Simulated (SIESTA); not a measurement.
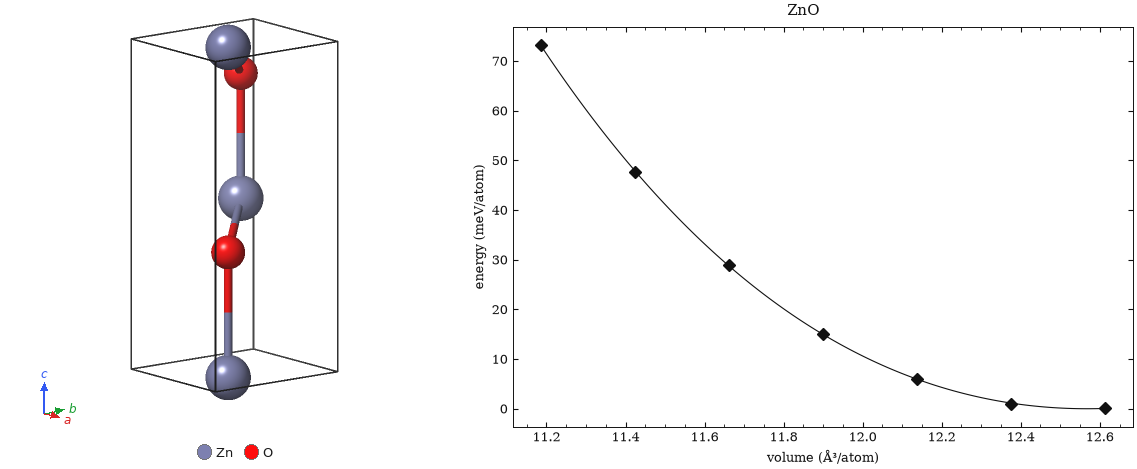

The plot gives the computed energy against volume for ZnO, space group P6_3mc (No. 186). The conventional cell is drawn beside the plot.

Cell as given: a = 3.249 Å, b = 3.249 Å, c = 5.206 Å, α = 90.00°, β = 90.00°, γ = 120.00°; 4 atoms.

Calculation (SIESTA 5.4.2): DFT in numerical atomic orbitals with pseudopotentials, no spin polarisation; energies at scaled volumes of the given cell, shape and fractions fixed, counted from the fit's minimum, third-order Birch-Murnaghan fit. Level: PBE.

k mesh 9×9×5; occupations Fermi–Dirac; smearing width 0.05 eV; potentials SG15 1.2, converted to PSML or PseudoDojo by element; program settings basis DZP, mesh cutoff 800 Ry.

Question: What equilibrium volume and bulk modulus follow from the curve?

Answer: A third-order Birch–Murnaghan fit gives V0 = 12.57 Å³/atom, B0 = 120 GPa and B′ = 5.5.

Note: the fit and the printed pressures don't fully agree, or the minimum lies near the end of the range; shape and atomic fractions are frozen while scaling, which makes layered, chain and framework solids too stiff.

Run time: the PBE equation of state behind this (4 atoms in its input) took 4.4 min of wall time on one thread of Arm Neoverse V1. The host was shared with other jobs.
